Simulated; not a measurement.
# BaAlGeH: does the functional matter for S of electrons?

BaAlGeH (space group P3m1, No. 156), with a = 4.329 Å and c = 5.092 Å. The same cell, computed in the unnamed code with PBEsol and LDA; rigid bands, constant relaxation time.

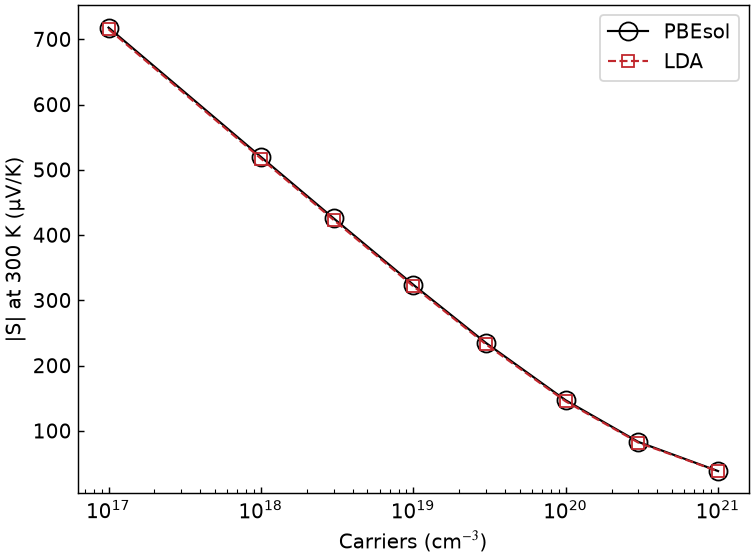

| functional | gap (eV) | |S| at 10²⁰ cm⁻³ (µV/K) |
| --- | --- | --- |
| PBEsol | 0.68 | 147 |
| LDA | 0.67 | 145 |

At 10²⁰ cm⁻³ the functionals agree on |S| of electrons to within 3 µV/K. The runs have no spin–orbit coupling.

Measured cost of this study's runs, whether or not they are used above (unnamed code, BaAlGeH, 4 atoms, cutoff 420 eV), all on 2 threads of AMD EPYC 9R45 (Zen 5), shared host:

| run | level | k-mesh | dense mesh | runs | wall time |
| --- | --- | --- | --- | --- | --- |
| SCF | PBEsol | 6×6×4 | – | 1 | 1.5 s |
| cell relaxation | PBEsol | 9×9×6 | – | 2 | 9.6 to 12 s each |
| SCF, dense-mesh levels and bands, from a saved state | PBEsol | 9×9×6 | 18×18×12 | 1 | 11 s |
| SCF and states at listed k-points, from a saved state | PBEsol | 9×9×6 | – | 3 | 2.3 to 7.4 s each |
| SCF | LDA | 9×9×6 | – | 1 | 2 s |
| SCF, dense-mesh levels and bands, from a saved state | LDA | 9×9×6 | 18×18×12 | 1 | 11 s |
| SCF and states at listed k-points, from a saved state | LDA | 9×9×6 | – | 3 | 2.3 to 7.4 s each |
